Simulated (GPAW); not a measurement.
**BaTe (Fm-3m): birefringence under uniaxial strain**

Cubic BaTe (Fm-3m) is strained along the cube axis z = [001] with x and y held fixed, and the static electronic response is computed along x and z.

Cell: a, b, c = 4.822, 4.822, 4.822 Å (primitive vectors), 2 atoms.

Method: GPAW 26.7.0, PBE, RPA, k-mesh 9×9×9, local fields up to 50 eV, Lorentzian half width 0.15 eV.

Launch of the response step: `OMP_NUM_THREADS=1 python df.py`. The series took 15.9 min in all, its band step included, on 1 thread of Arm Neoverse V2, on a shared host.

| strain along z (%) | ε∞ along x | ε∞ along z | ε_z − ε_x |
| --- | --- | --- | --- |
| -2.0 | 6.0419 | 6.1942 | +0.1523 |
| -1.0 | 5.9954 | 6.0695 | +0.0741 |
| +0.0 | 5.9538 | 5.9538 | +0.0000 |
| +1.0 | 5.9144 | 5.8447 | -0.0697 |
| +2.0 | 5.8796 | 5.7386 | -0.1410 |
| +3.0 | ? | ? | ? |

To first order the splitting is linear in the strain, ε_z − ε_x = −ε² (p₁₁ − p₁₂) · strain.

Working, on the rows shown:

| x = strain | y = ε_z − ε_x |
| --- | --- |
| -0.02 | 0.1523 |
| -0.01 | 0.0741 |
| 0 | 0 |
| 0.01 | -0.0697 |
| 0.02 | -0.141 |

Means: x̄ = 6.6613e-17, ȳ = 0.00314. Σ(x − x̄)(y − ȳ) = -0.007304, Σ(x − x̄)² = 0.001. Slope = -0.007304 / 0.001 = -7.304; intercept = ȳ − slope · x̄ = 0.00314. The line misses the rows shown by at most 0.0031.

**Question.** What does the fit predict for the withheld row, and how well does it do?

**Answer.** At x = 0.03 the line gives y = -0.21598. The run gave -0.2029, so the extrapolation is off by 0.013, 4 % of the range in the table.

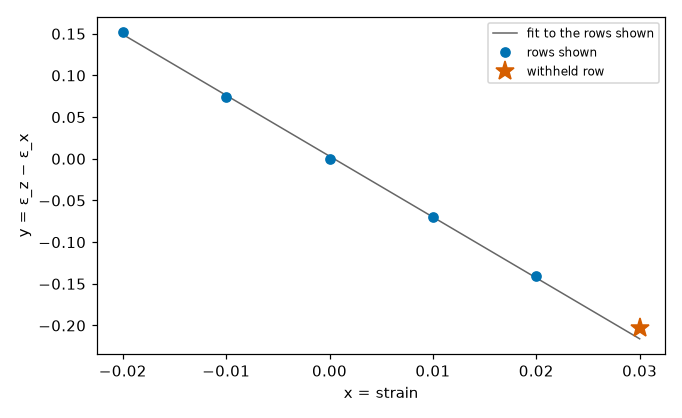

Between the rows on either side of x = 0 the slope is (-0.0697 − 0.0741) / (0.01 − (-0.01)) = -7.19. So p₁₁ − p₁₂ = +7.19 / 5.95² = +0.203, and 1 % of strain gives n_z − n_x = -0.0147. These are long-wavelength values at fixed fractional positions; over small gaps they hang strongly on the gap. The cell comes from an older database entry, whose edges can be off by a per cent or so. Excitons are left out; PBE gaps are as a rule too small. The values come from a sum over the points of one k-mesh and carry its error, which grows as the direct gap shrinks. Spin-orbit coupling is left out.
